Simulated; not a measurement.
## Energy of Cr2C along an even scaling of the cell

System: Cr2C (P-3m1, 3 atoms in the cell).
Method: Kohn-Sham DFT of a periodic cell, PBE, built-in PAW, spin-polarised.

The 6 runs differ only in the geometry, by an even scaling of the cell at fixed fractional positions. The structure derives from a Materials Project entry.

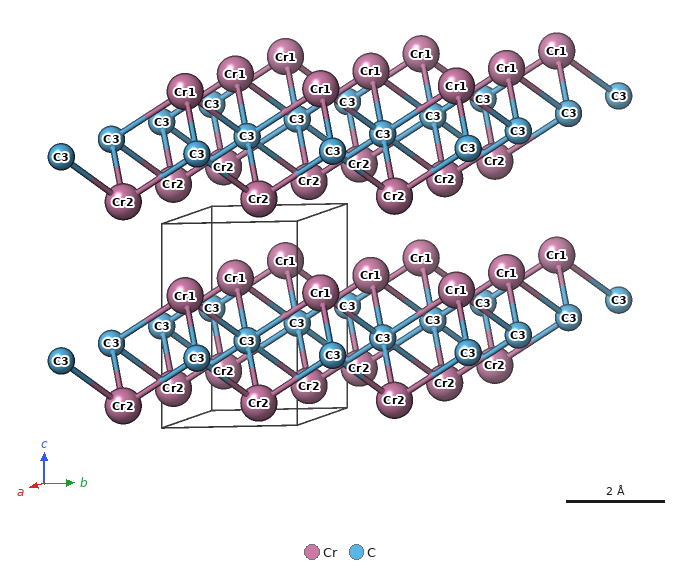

Figure 1. The structure of run 4 (ball-and-stick view of the cell of the calculation, repeated 3 × 3 × 2, seen slightly off an axis; atoms are numbered from 1 in the order of the input). An atom can appear more than once, as a periodic image.

## Input of run 4
```yaml
crystal:
  lattice:
    - [2.815536182, 0.0, 0.0]
    - [-1.407768091, 2.4383258589, 0.0]
    - [0.0, 0.0, 4.23091597]
  atoms:
    - { symbol: Cr, position: [0.3333333333, 0.6666666667, 0.7532927], spin: 3.0 }
    - { symbol: Cr, position: [0.6666666667, 0.3333333333, 0.2467073], spin: 3.0 }
    - { symbol: C, position: [0.0, 0.0, 0.5] }
hamiltonian:
  xc: pbe
  pseudopotentials: { kind: paw }
magnetization:
  spin_polarized: true
kpoints:
  mp_grid: { grid: [11, 11, 6] }
scf:
  occupations: { method: fermi_dirac, width: 0.05 }
output:
  forces: true
  stress: true
  eigenvalues: true
```

Command:
```bash
dft run input.yaml --threads 2 --pin off --max-ram 5632MiB --backend cpu --events-out ev --progress --plain --runs-dir out
```

Lattice vectors (Å) and fractional positions of run 4:
```
   2.815536    0.000000    0.000000
  -1.407768    2.438326    0.000000
   0.000000    0.000000    4.230916
Cr  0.333333  0.666667  0.753293
Cr  0.666667  0.333333  0.246707
C   0.000000  0.000000  0.500000
```

Run 2 differs from it as follows:
```diff
-    - [2.815536182, 0.0, 0.0]
-    - [-1.407768091, 2.4383258589, 0.0]
-    - [0.0, 0.0, 4.23091597]
+    - [2.7774837311, 0.0, 0.0]
+    - [-1.3887418656, 2.4053714697, 0.0]
+    - [0.0, 0.0, 4.1737344203]
```

## Results, with one run withheld

| run | volume per atom (Å³) | free energy per atom, from the lowest run given (meV) | pressure (GPa) |
| --- | --- | --- | --- |
| 1 | 9.101 | 50.69 | 25.30 |
| 2 | 9.295 | ? | ? |
| 3 | 9.488 | 8.39 | 10.23 |
| 4 | 9.682 | 0.00 | 3.79 |
| 5 | 10.069 | 4.63 | −7.25 |
| 6 | 10.263 | 16.30 | −11.97 |

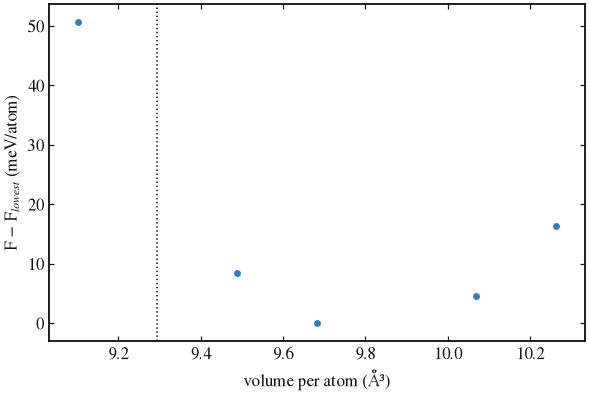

Figure 2. Free energy per atom of the runs given; the dotted line marks run 2.

Estimate the energy of run 2 from the others.

A cubic polynomial in V^(−2/3) (the Birch–Murnaghan form), fitted to the 5 runs given, misses them by at most 0.01 meV per atom. With x = V^(−2/3) − 0.21977 Å⁻², it reads F = −0.5205 + 1247.1 x + 4.191e+05 x² + 2.9744e+05 x³ (meV per atom). At run 2 it gives 24.93 meV per atom, and the run itself gives 25.01. The slope of the fit gives a pressure −dF/dV of 17.36 GPa there, and the run prints 17.38 GPa. The fit has its minimum at 9.806 Å³ per atom, where V d²F/dV² gives 289 GPa. Cell shape and fractional positions are held, so this is the stiffness under even scaling; the relaxed bulk modulus wasn't computed.

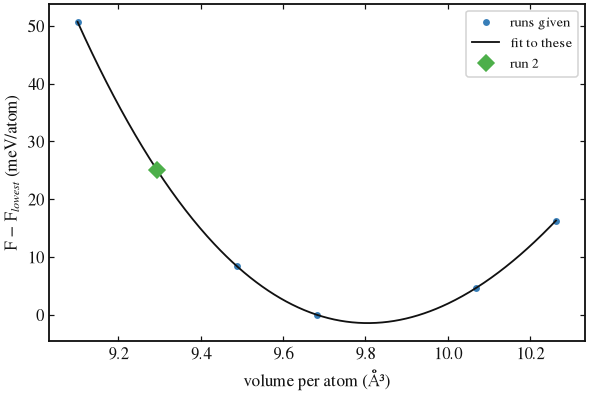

Figure 3. The fit and the withheld run.

## Output, shortened to warnings, some set-up lines, iterations and results (run 2)
```
WARN: the starting moments were not kept: the SCF closed with an absolute magnetisation of 4.6e-6 μB, where they sum to 6 μB in size (2 sites). That is at most 0.1 of that sum. Measured as dr2_m measures the in/out step, that magnetisation stands 4.6e-12 eV from none, at or under the dr2_threshold of 1.0e-7 eV: it is no larger than a step whose dr2_m would equal this threshold. The system may …
Basis set: ecut = 420 eV, 565 PW (Γ), exchange–correlation on 40×40×60 points (8 copies of the dense FFT grid, shifted against one another)
Symmetry: 12 space group operations
k-points: 84 of 726
Initial density: superposition of atomic densities (chi_scale 0.1, normalization cell, long waves kept (reshape's long-wave potential 0.01 eV rms))
[...]
SCF iter   1: F=—  HF=-7014.993497 eV  |F-HF|=—  |Δ(HF+E_count)|=         —  Δρ=3.09e-1 (↑3.09e-1 ↓1.29e-1)  dr2=1.99e1  dr2_m=1.00e1  M=0.535 μB ∫|m|=0.625 μB  β_m=0.30  …
SCF iter   2: F=—  HF=-7008.836247 eV  |F-HF|=—  |Δ(HF+E_count)|=    6.16e0  Δρ=1.88e-1 (↑1.88e-1 ↓1.04e-1)  dr2=5.19e0  dr2_m=4.88e0  M=0.522 μB ∫|m|=0.608 μB  β_m=0.52  …
SCF iter   3: F=—  HF=-7006.509443 eV  |F-HF|=—  |Δ(HF+E_count)|=    2.33e0  Δρ=5.77e-2 (↑5.77e-2 ↓3.43e-2)  dr2=2.92e-1  dr2_m=5.08e-1  M=0.166 μB ∫|m|=0.229 μB  β_m=0.61  …
SCF iter   4: F=—  HF=-7006.526812 eV  |F-HF|=—  |Δ(HF+E_count)|=   1.74e-2  Δρ=7.70e-3 (↑6.68e-3 ↓7.70e-3)  dr2=7.87e-2  dr2_m=9.94e-4  M=0.011 μB ∫|m|=0.042 μB  β_m=0.54  …
SCF iter   5: F=—  HF=-7006.524093 eV  |F-HF|=—  |Δ(HF+E_count)|=   2.72e-3  Δρ=4.88e-3 (↑3.59e-3 ↓4.88e-3)  dr2=2.18e-2  dr2_m=5.61e-4  M=0.005 μB ∫|m|=0.028 μB  β_m=0.66  …
SCF iter   6: F=—  HF=-7006.537566 eV  |F-HF|=—  |Δ(HF+E_count)|=   1.35e-2  Δρ=1.78e-3 (↑1.78e-3 ↓7.86e-4)  dr2=2.04e-3  dr2_m=9.04e-5  M=0.003 μB ∫|m|=0.008 μB  β_m=0.66  …
SCF iter   7: F=—  HF=-7006.536750 eV  |F-HF|=—  |Δ(HF+E_count)|=   8.15e-4  Δρ=5.99e-4 (↑5.99e-4 ↓2.72e-4)  dr2=5.33e-5  dr2_m=4.16e-5  M=0.002 μB ∫|m|=0.004 μB  β_m=0.66  …
SCF iter   8: F=—  HF=-7006.536736 eV  |F-HF|=—  |Δ(HF+E_count)|=   1.49e-5  Δρ=1.43e-4 (↑1.43e-4 ↓5.70e-5)  dr2=2.33e-6  dr2_m=2.28e-6  M=0.000 μB ∫|m|=0.002 μB  β_m=0.83  …
SCF iter   9: F=—  HF=-7006.536738 eV  |F-HF|=—  |Δ(HF+E_count)|=   2.08e-6  Δρ=2.31e-5 (↑1.86e-5 ↓2.31e-5)  dr2=1.71e-8  dr2_m=1.06e-7  M=0.000 μB ∫|m|=0.000 μB  β_m=0.90  …
SCF iter  10: F=—  HF=-7006.536738 eV  |F-HF|=—  |Δ(HF+E_count)|=   7.38e-8  Δρ=1.13e-5 (↑1.13e-5 ↓7.70e-6)  dr2=9.46e-8  dr2_m=9.94e-10  M=0.000 μB ∫|m|=0.000 μB  β_m=0.77  …
SCF iter  11: F=—  HF=-7006.536738 eV  |F-HF|=—  |Δ(HF+E_count)|=   4.97e-9  Δρ=1.49e-6 (↑8.60e-7 ↓1.49e-6)  dr2=4.11e-10  dr2_m=2.00e-10  M=0.000 μB ∫|m|=0.000 μB  β_m=0.79  …
SCF iter  12: F=-7006.536738 eV  HF=-7006.536738 eV  |F-HF|=2.31e-10  |Δ(HF+E_count)|=  4.31e-10  Δρ=5.91e-7 (↑5.91e-7 ↓4.46e-7)  dr2=2.75e-10  dr2_m=9.96e-12  M=0.000 μB …
SCF 1 converged in 12 iterations: F = -7006.536738 eV  dr2 = 2.75e-10
WARN: the starting moments were not kept: the SCF closed with an absolute magnetisation of 4.6e-6 μB, where they sum to 6 μB in size (2 sites). That is at most 0.1 of that sum. Measured as dr2_m measures the in/out step, that magnetisation stands 4.6e-12 eV from none, at or under the dr2_threshold …
SCF converged after 12 iterations
Magnetization: 0.0000 μB (16.0000 up, 16.0000 down)
Absolute magnetization: 0.0000 μB (∫|ρ↑−ρ↓|, with the PAW one-centre terms)
Spin contamination: 0.0000 ħ² per cell (⟨S²⟩ above its minimum at these occupations)
Per-site moments (μB) at R_I (Å): [(8.525338105402323e-7, 0.7922893446030986), (8.525338105399383e-7, 0.7922893446030986), (-1.05529317900004e-6, 0.7922893446030986)]
Free energy (F): -7006.536738 eV
Harris-Foulkes:  -7006.536738 eV  (|F-HF|=2.31e-10)
Internal energy: -7006.521149 eV  (E = F + TS)
E sigma→0 (E₀):  -7006.528944 eV
Entropy (-TS):   -0.015588 eV (-5.196 meV/atom)
Fermi energy:    19.044171 eV
--- Per-component energies (eV) ---
  E_band       = -271.390985
  E_kinetic    = 782.176856
  E_local      = -2528.681671  (includes V_loc(G=0)·N_el)
  E_nonlocal   = 184.074474
  E_hartree    = 1098.165545
  E_xc         = -330.997540
  E_vxc        = -420.831055  (∫ρ·V_xc dr)
  E_paw        = -2488.556243  (= ΣΔE_a)
[...]
```

Warnings of the run: some starting moments were not kept.
